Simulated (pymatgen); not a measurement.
# Ca₂Mn₃O₈ seen with X-rays and with neutrons

Ca₂Mn₃O₈ in the hexagonal space group P6₃mc; a = 5.983 Å and c = 10.542 Å (computed by DFT). The two patterns below are simulations from the same structure, for Cu Kα₁ radiation (1.5406 Å) and neutrons of 1.909 Å (without magnetic scattering). The axis d doesn’t depend on the wavelength, so lines of the same planes stand at the same place.

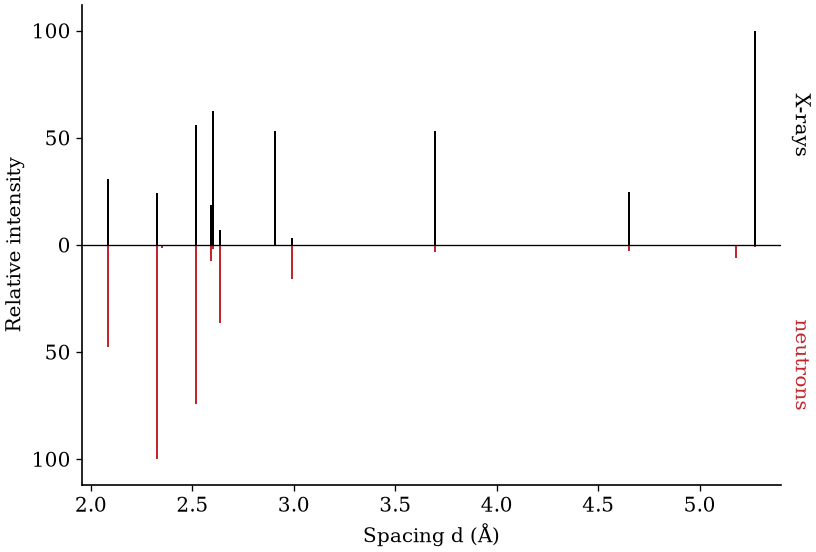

In the range that both cover, (002) (d = 5.271 Å) is the strongest line with X-rays and (202) (d = 2.325 Å) with neutrons. (202) goes from 24 % with X-rays to 100 % with neutrons. (002) goes from 100 % with X-rays to 1 % with neutrons. X-rays scatter from electrons, so Mn with 25 of them outweighs O with 8, and the atoms' scattering falls off towards small d. Neutrons scatter from nuclei, without such a fall-off, and with scattering lengths that have nothing to do with the number of electrons: −3.7 fm for Mn, 4.7 fm for Ca and 5.8 fm for O. The negative sign of Mn means a phase opposite to that of the other nuclei. The X-ray pattern was computed with B factors of 0.4 to 0.5 Å², the neutron pattern with the atoms at rest. Both patterns are scaled to their strongest line in the range shown; lines under about 1 % are missing. The run says nothing on whether this crystal structure is the stable one.

Run times and hardware (pymatgen, Ca2Mn3O8), all on 1 thread of Arm Neoverse N1, shared host:

| run | wall time |
| --- | --- |
| X-ray powder pattern | 2.3 s |
| neutron powder pattern | 2.3 s |
